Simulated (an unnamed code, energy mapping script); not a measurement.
# EuS: exchange couplings from total energies, part 3 of 3

Wanted: the magnetic order of EuS, its couplings and an estimate of its ordering temperature, by LDA+U (6 eV).

LDA with U = 6 eV on Eu f, ortho-atomic projectors; plane waves, U on orthogonalised atomic orbitals unless named otherwise, collinear spin, no spin–orbit coupling.

So far. Step 10 (Order 8: uncompensated ++−, cell D of 6 atoms): The run ends ferrimagnetic, 5.46 meV a magnetic atom above the parallel order of its cell. Step 11 (Order 9: parallel, cell E of 6 atoms): The run ends ferromagnetic. For each magnetic atom its energy differs from the parallel run of the first cell by -0.12 meV, an error that one common reference would have brought in.

The database entry behind the starting cell differs from later determinations by our own check (0.1 to 0.3 % short, probably kX units), so it need not match the best structure at ambient conditions.

## 12. Uncompensated ++− start in cell E (6 atoms)

This order reverses 5.33 of the 12 neighbours at 4.21 Å, 1.33 of the 6 neighbours at 5.96 Å and 16 of the 24 neighbours at 7.30 Å, counted for an average magnetic atom.

The input, input.yaml:

```yaml
crystal:
  lattice:
    - [0.0, 2.9785, 2.9785]
    - [0.0, 2.9785, -2.9785]
    - [-8.9355, -2.9785, 0.0]
  atoms:
    - { symbol: Eu, position: [0.0, 0.0, 0.0], spin: 7.0 }
    - { symbol: Eu, position: [0.333333333, 0.333333333, 0.666666667], spin: 7.0 }
    - { symbol: Eu, position: [0.666666667, 0.666666667, 0.333333333], spin: -7.0 }
    - { symbol: S, position: [0.833333333, 0.833333333, 0.666666667] }
    - { symbol: S, position: [0.166666667, 0.166666667, 0.333333333] }
    - { symbol: S, position: [0.5, 0.5, 0.0] }
magnetization:
  spin_polarized: true
kpoints:
  mp_grid: { grid: [6, 6, 6] }
hamiltonian:
  xc: lda
  hubbard:
    sites:
      - { species: Eu, l: f, u_eff: 6.0 }
      - { site: 0, l: f, u_eff: 6.0, starting_ns: [{ spin: up, occupation_matrix: eu1_major }, { spin: down, occupation_matrix: eu1_minor }] }
      - { site: 1, l: f, u_eff: 6.0, starting_ns: [{ spin: up, occupation_matrix: eu1_major }, { spin: down, occupation_matrix: eu1_minor }] }
      - { site: 2, l: f, u_eff: 6.0, starting_ns: [{ spin: up, occupation_matrix: eu1_minor }, { spin: down, occupation_matrix: eu1_major }] }
    projectors: ortho-atomic
    occupation_matrices:
      eu1_major:
        matrix:
          - [0.991, 0.0, 0.0, 0.0, 0.0, 0.0, 0.0]
          - [0.0, 0.993, 0.0, 0.0, 0.0, 0.001, 0.0]
          - [0.0, 0.0, 0.993, 0.0, 0.0, 0.0, -0.001]
          - [0.0, 0.0, 0.0, 0.994, 0.0, 0.0, 0.0]
          - [0.0, 0.0, 0.0, 0.0, 0.994, 0.0, 0.0]
          - [0.0, 0.001, 0.0, 0.0, 0.0, 0.992, 0.0]
          - [0.0, 0.0, -0.001, 0.0, 0.0, 0.0, 0.992]
      eu1_minor:
        matrix:
          - [0.003, 0.0, 0.0, 0.0, 0.0, 0.0, 0.0]
          - [0.0, 0.002, 0.0, 0.0, 0.0, -0.001, 0.0]
          - [0.0, 0.0, 0.002, 0.0, 0.0, 0.0, 0.001]
          - [0.0, 0.0, 0.0, 0.001, 0.0, 0.0, 0.0]
          - [0.0, 0.0, 0.0, 0.0, 0.001, 0.0, 0.0]
          - [0.0, -0.001, 0.0, 0.0, 0.0, 0.002, 0.0]
          - [0.0, 0.0, 0.001, 0.0, 0.0, 0.0, 0.002]
scf:
  occupations: { method: fermi_dirac, width: 0.05 }
output:
  eigenvalues: true
```

Run with:

```sh
> dft run input.yaml --threads 4 --pin off --max-ram 8192MiB --backend cpu --events-out ev --progress --plain --runs-dir out
```

Numbers of over 12 decimals in the logs are rounded to 6 here.

The log of the run:

```text
[...]
Crystal: 6 atoms, lattice volume = 158.542 Å³
Basis set: ecut = 420 eV, 3097 PW (Γ)
Bands: 54, of which v1, the nominal top of the filled ones, is band 35 counted from 1 (34 counted from 0)
Symmetry: 8 space group operations
k-points: 46 of 216
[...]
Starting moments: Σ|m| = 21 μB on 3 of 6 sites
[...]
k-point 0 ↑: bands = [... 31 lower, 7.8971, 7.8971, 8.3680, 8.3680, 8.5611, 8.6309, 8.6309, 9.6303, ... 15 higher]
  k-point 1 ↑: bands = [... 31 lower, 7.8907, 7.8907, 8.3721, 8.3721, 8.4028, 8.6033, 8.6033, 9.5299, ... 15 higher]
  k-point 2 ↑: bands = [... 31 lower, 7.8743, 7.8743, 8.1686, 8.3828, 8.3828, 8.5482, 8.5482, 9.4184, ... 15 higher]
  k-point 45 ↓: bands = [... 31 lower, 9.5512, 10.7421, 11.1351, 13.3947, 13.4990, 13.6419, 13.7807, 13.8336, ... 15 higher]
Occupation matrices written to <dir>
[key lines of the parts left out:]
SCF converged after 12 iterations
Magnetization: 7.0000 μB (38.0000 up, 31.0000 down)
Free energy (F): -28317.751727 eV
Fermi energy:    9.019016 eV
```

Elapsed: 17 s, on 4 threads of Arm Neoverse V2, shared host; peak memory 1 GiB.

The run ends ferrimagnetic, 4.51 meV a magnetic atom above the parallel order of its cell.

## 13. From energies to couplings

Each energy difference is a sum of couplings weighted by the pairs that the order reverses. A few near shells are fitted to the differences by least squares. Energies are those extrapolated to zero occupation width, not the free energies F.

Energies from the parallel order of the same cell:

```csv
order,atoms,energy (meV a magnetic atom),moments (μB),moments kept as typed,"opposed neighbours at 4.21, 5.96, 7.30 Å"
parallel in cell A,4,0.00,6.87,yes,"0, 0, 0"
compensated +− in cell A,4,7.02,6.86,yes,"8, 0, 16"
parallel in cell B,4,0.00,6.87,yes,"0, 0, 0"
compensated +− in cell B,4,4.15,6.87,yes,"6, 6, 12"
parallel in cell C,6,0.00,6.87,yes,"0, 0, 0"
uncompensated ++− in cell C,6,2.81,6.87,yes,"4, 4, 12"
parallel in cell D,6,0.00,6.87,yes,"0, 0, 0"
uncompensated ++− in cell D,6,5.46,6.86,yes,"6.67, 2.67, 8"
parallel in cell E,6,0.00,6.87,yes,"0, 0, 0"
uncompensated ++− in cell E,6,4.51,6.86,yes,"5.33, 1.33, 16"
```

The Heisenberg fit (each pair counts twice, positive J is ferromagnetic):

```csv
pair,distance (Å),neighbours,J (meV)
Eu–Eu,4.21,12,0.443
Eu–Eu,5.96,6,-0.0923
Eu–Eu,7.30,24,-5.5e-4
```

Adding the shell at 8.42 Å gives 0.44, -0.093, -9.5e-4 and 0.0074 meV and a mean-field temperature of 37.1 K.

In mean field these couplings order at 36.8 K, at q = 0 (the pattern repeats with the chemical cell).

## 14. Ordering temperature by Monte Carlo

Mean field ignores fluctuations and overstates the ordering temperature, so the model is also sampled. The heat capacity peaks where order sets in.

Classical unit spins with these couplings on 8×8×8 copies of a cell that holds the lowest order (512 spins), heat-bath sweeps, cooled from random directions, 1009 sweeps to settle and 3027 measured at each temperature, averaged over 4 runs.

```csv
T (K),order along the lowest pattern,net moment,heat capacity (k_B a spin)
4.41,0.95,0.95,1.05
7.54,0.91,0.91,1.08
12.2,0.84,0.84,1.20
15.4,0.79,0.79,1.25
18.5,0.73,0.73,1.39
23.2,0.61,0.61,1.79
26.3,0.48,0.48,2.12
29.5,0.26,0.26,1.57
32.6,0.16,0.16,0.69
37.3,0.10,0.10,0.37
40.4,0.09,0.09,0.27
```

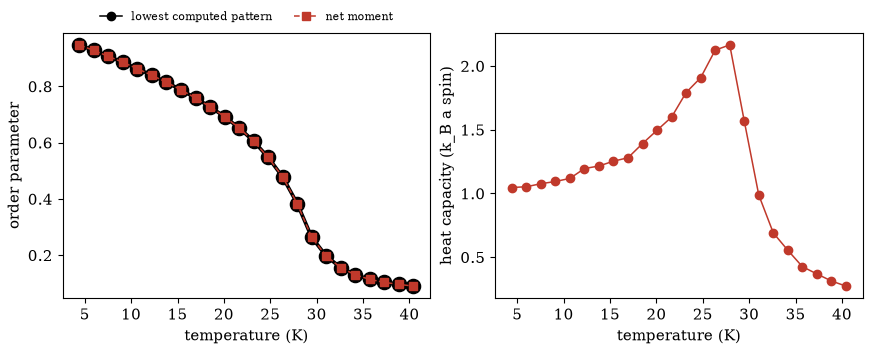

Order parameter and heat capacity against temperature.

The smoothed heat capacity peaks at 26.6 K.

## 15. Against another level

The first set of orders, under PBE+U (6 eV), took 12 min of CPU time summed over its finished orders (seed run apart), these 12 min.

```csv
quantity,this set,first set
"J at 4.21 Å, meV",0.443,0.426
"J at 5.96 Å, meV",-0.0923,-0.0800
"J at 7.30 Å, meV",-5.5e-4,2.3e-4
"ordering temperature, mean field, K",36.8,35.9
"heat-capacity peak, Monte Carlo, K",26.6,26.2
```

The coupling that led in the first set goes from 0.426 to 0.443 meV.

## 16. Summary of results

```yaml
lowest_order_tried: parallel
largest_fitted_value_eu_eu_at_4p21_a: 0.443 meV
ordering_temperature_mean_field: 36.8 K
heat_capacity_peak_monte_carlo: 26.6 K
```

Of the orders tried, EuS prefers parallel moments under LDA+U (6 eV), and the heat capacity of the fitted model peaks near 27 K (Monte Carlo, classical spins). The coupling at 4.21 Å is 1.0 times that of the first set, at 0.98 times the CPU time. The largest fitted coupling is the Eu–Eu pair at 4.21 Å, ferromagnetic at 0.44 meV, across a ligand at about 90°. The orders also reverse pairs at 8.42 Å, which are not fitted, so the fitted values hold their part too. With 5 differences for 3 couplings the fit misses by 0.057 meV at most, a small part of the spread. Moments change by under 0.1 % against the parallel run of the same cell, so their size stays put. Monte Carlo puts the peak at 0.72 of the mean-field temperature, since mean field leaves out fluctuations. In tests on simple cubic and body-centred models such peaks lay 5 to 6 % under the bulk value. The parallel order holds 7 μB a magnetic atom, spin 3.5; the common factor (S+1)/S would raise the classical 26.6 K to 34.2 K, a correction that often overshoots. The classical value and the one scaled by (S+1)/S differ by a factor of 1.3, so closeness of either to the measured temperature is partly a matter of convention.

Comparison with the measured values:

| quantity | measured | LDA+U (6 eV), Monte Carlo | LDA+U (6 eV), Monte Carlo × (S+1)/S |
| --- | --- | --- | --- |
| ordering temperature (spin model) (K) | 16.2 | 26.6 (+64.2 %) | 34.2 (+111.1 %) |

Measured values from pmc:8786971 (2022).

How well it matches: The ordering temperature is off by +64.2 % at LDA+U (6 eV), Monte Carlo: a clear miss. No cell relaxation is part of this session.

[Logs and program files are shortened in this print: banners, set-up blocks, solver, clock and traceback lines can be left out without a mark of their own.]

[Logs are printed without paths, hosts, clocks, repeated set-up lines and the standing remarks that a program may print on its own settings, such as how far it seeks lower states.]

[Hosts, paths, dates, database ids (printed as entryN), source tags and the programs' standing remarks are cut or masked in the printed files.]

[Where a cell is said to come from a database of computed structures, the database is the Materials Project.]
